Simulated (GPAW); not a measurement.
A computed O K-edge spectrum of one site in a crystal of Cr, Mg and O, with its zero at a photon energy of about 526.3 eV (LDA puts this hole about 4 eV below PBE, itself good to a few eV). Method: GPAW, LDA + U, full core hole (charged cell) in a small cell, dipole transitions, broadening that rises with energy.

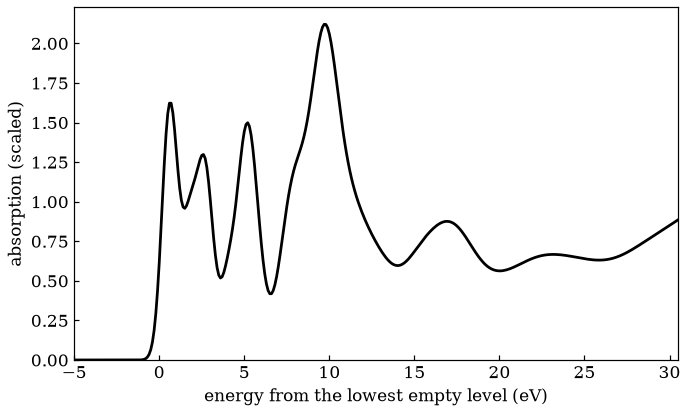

Energy from the lowest empty level; intensity scaled to a mean of 1 over the first 20 eV.

Which coordination does this site have?

A K edge sees empty p states; the first features are O p mixed into the empty d states of the Cr neighbours, and the broad ones above probably into the cations' higher empty bands. It is atom 7 of MgCr2O4 (Fd-3m), with 1 Mg at 1.97 Å and 3 Cr at 1.99 Å (distorted tetrahedral, site symmetry 3m). Its main maxima below 24 eV lie at 0.6 eV (1.62), 2.6 eV (1.30), 5.2 eV (1.50), 9.7 eV (2.12) and 16.9 eV (0.88). A near-edge spectrum doesn't fix the structure by itself; it is matched against candidates. The hole lies in one spin channel, while the script sums the empty states of both and takes the lower zero; where the two channels are split, this blurs and shifts the curve. The spins start antiferromagnetically in a simple order, which needn't be the measured one; gap and edge can depend on it. The holes are only 5.9 Å apart, so the shape is probably not converged with cell size; no larger cell was run here. The mesh is coarse (0.33 Å⁻¹ between points), so small maxima may be mesh ripples. Lifetime broadening is put in by hand, and intensities beyond about 20 eV depend on it and on the partial waves; weight that the partial waves miss at high energy is lost. The structure is a published determination, not relaxed.

Run times and hardware (GPAW, LDA+U, spin-polarised, MgCr2O4, 14 atoms, k-mesh 3×3×3, cutoff 500 eV), all on 4 MPI ranks of Intel Xeon Platinum 8488C (Sapphire Rapids), shared host:

| run | spectrum's k-mesh | empty bands | core hole | wall time |
| --- | --- | --- | --- | --- |
| SCF | – | – | – | 50 s |
| core-level spectrum | 4×4×4 | 109 | FCH | 2.5 min |

[Hosts, paths, dates, database ids (printed as entryN), source tags and the programs' standing remarks are cut or masked in the printed files.]

[Lists of maxima count a maximum above −3 eV only where it reaches 4 % of the highest in the window and stands out from its surroundings by 2 % of it (1.5 % where it reaches 55 %); shoulders and weaker maxima are passed over, and of the rest the first, up to two pre-edge ones and the few strongest are named.]
